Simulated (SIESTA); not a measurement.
# CsH: 7 runs along one coordinate

System: CsH (Fm-3m, 2 atoms in the cell).
Method: Kohn-Sham DFT of a periodic cell, PBEsol, PseudoDojo 0.4 standard, converted to PSML, no spin polarisation (SIESTA 5.4.2).

The 7 runs differ only in the geometry, by an even scaling of the cell at fixed fractional positions. The structure derives from an entry of the Crystallography Open Database.

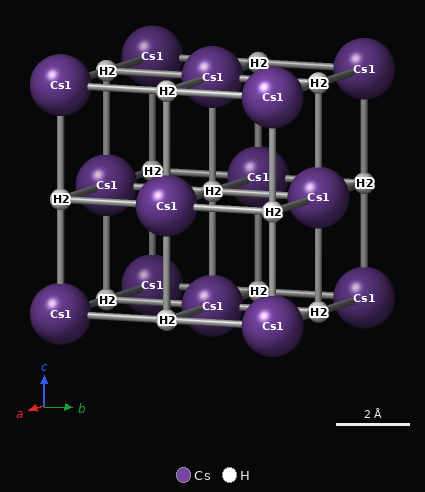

Figure 1. The structure of run 4 (ball-and-stick view of the cell 4 times as large as that of the calculation, set on its symmetry axes, seen slightly off an axis; atoms are numbered from 1 in the order of the input). An atom can appear more than once, as a periodic image.

## Input of run 4
```
SystemName                      CsH
SystemLabel                     CsH
NumberOfSpecies                 2
NumberOfAtoms                   2
%block ChemicalSpeciesLabel
  1  55 Cs
  2   1 H
%endblock ChemicalSpeciesLabel

LatticeConstant                 1.0 Ang
%block LatticeVectors
     0.0000000000     3.1880000000     3.1880000000
     3.1880000000     0.0000000000     3.1880000000
     3.1880000000     3.1880000000     0.0000000000
%endblock LatticeVectors
AtomicCoordinatesFormat         Fractional
%block AtomicCoordinatesAndAtomicSpecies
     0.0000000000     0.0000000000     0.0000000000  1  Cs
     0.5000000000     0.5000000000     0.5000000000  2  H
%endblock AtomicCoordinatesAndAtomicSpecies

%block kgrid.MonkhorstPack
    7   0   0  0.0
    0   7   0  0.0
    0   0   7  0.0
%endblock kgrid.MonkhorstPack
XC.Functional                   GGA
XC.Authors                      PBEsol
PAO.BasisSize                   DZP
PAO.EnergyShift                 0.003 Ry
Mesh.Cutoff                     500 Ry
OccupationFunction              FD
ElectronicTemperature           0.05 eV
MaxSCFIterations                120
SCF.MustConverge                false
SCF.Mixer.Method                Pulay
SCF.Mixer.Weight                0.25
SCF.Mixer.History               8
SCF.DM.Tolerance                5.0e-05
SCF.H.Tolerance                 1.0e-03 eV
WriteForces                     true
Charge.Mulliken                 end
Charge.Hirshfeld                end
Charge.Voronoi                  end
SaveRho                         true
SaveElectrostaticPotential      true
%block PAO.Basis
  Cs 5
  n=5 0 2
    4.696 0.000
  n=6 0 2
    9.500 0.000
  n=5 1 2
    5.738 0.000
  n=6 1 1
    9.500
  n=5 2 1
    7.000
%endblock PAO.Basis
```

Command:
```bash
siesta CsH.fdf > CsH.out 2>&1
```

Run 6 has the same physical settings and fractional positions; its lattice vectors (Å) are:
```
   0.000000    3.229952    3.229952
   3.229952    0.000000    3.229952
   3.229952    3.229952    0.000000
```

## Results, with one run withheld

| run | volume per atom (Å³) | free energy per atom, from the lowest run given (meV) | pressure (GPa) | gap on the mesh (eV) |
| --- | --- | --- | --- | --- |
| 1 | 30.457 | 1.00 | 0.34 | 2.33 |
| 2 | 31.105 | 0.07 | 0.12 | 2.35 |
| 3 | 31.753 | 0.00 | −0.08 | 2.38 |
| 4 | 32.401 | 0.69 | −0.26 | 2.40 |
| 5 | 33.049 | 2.10 | −0.43 | 2.42 |
| 6 | 33.697 | ? | ? | ? |
| 7 | 34.345 | 6.96 | −0.75 | 2.46 |

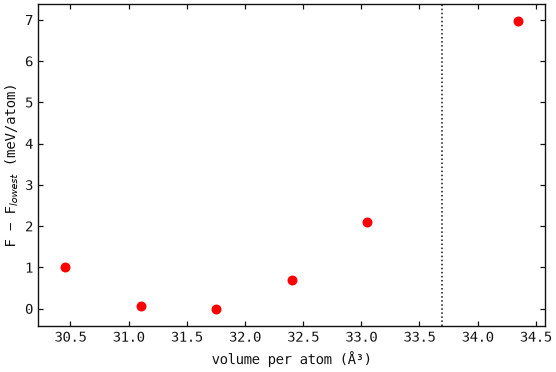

Figure 2. Free energy per atom of the runs given; the dotted line marks run 6.

Estimate the energy of run 6 from the others.

A cubic polynomial in V^(−2/3) (the Birch–Murnaghan form), fitted to the 6 runs given, misses them by at most 0.01 meV per atom. With x = V^(−2/3) − 0.09892 Å⁻², it reads F = 0.31807 − 578.62 x + 2.1921e+05 x² − 2.0115e+06 x³ (meV per atom). At run 6 it gives 4.21 meV per atom, and the run itself gives 4.21. The slope of the fit gives a pressure −dF/dV of −0.60 GPa there, and the run prints −0.60 GPa. The fit has its minimum at 31.498 Å³ per atom, where V d²F/dV² gives 9.6 GPa: the bulk modulus at this level, since symmetry fixes the shape and the positions. The gap on the mesh goes, without turning, from 2.33 eV in run 1 to 2.46 eV in run 7; run 6 has 2.44 eV. These are gaps of this functional on this mesh, which can miss the band edges; they aren't the measured gap.

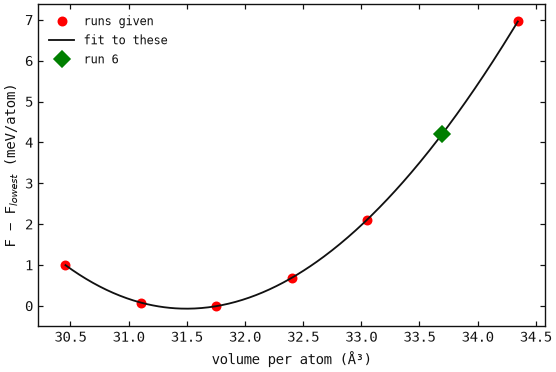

Figure 3. The fit and the withheld run.

## Some lines of the output (run 6)
```
[...]
outcell: Cell volume (Ang**3)        :     67.3935
stepf: Fermi-Dirac step function
siesta: Etot    =      -651.043268
siesta: FreeEng =      -651.043268
        iscf     Eharris(eV)        E_KS(eV)     FreeEng(eV)     dDmax    Ef(eV) dHmax(eV)
siesta: E_KS(eV) =             -651.7667
siesta: E_KS - E_eggbox =      -651.7667
siesta: Etot    =      -651.766686
siesta: FreeEng =      -651.766686
siesta:         Fermi =      -3.906491
siesta: Cell volume =         67.393541 Ang**3
    Orbital volume contribution        =           2.647696 eV
```

Notes: Points of doubt noted for this run: mulliken charges of long orbitals. With a small basis of atomic orbitals these values can differ much from converged plane-wave results.

Timing: 7 timed runs behind this (PBEsol single point; inputs of 2 atoms) took 11 to 13 s of wall time each (median 12 s), on one thread of Arm Neoverse V2. Launch command of the longest: `siesta < CsH.fdf > CsH.out 2>&1`. The hosts were shared with other jobs.
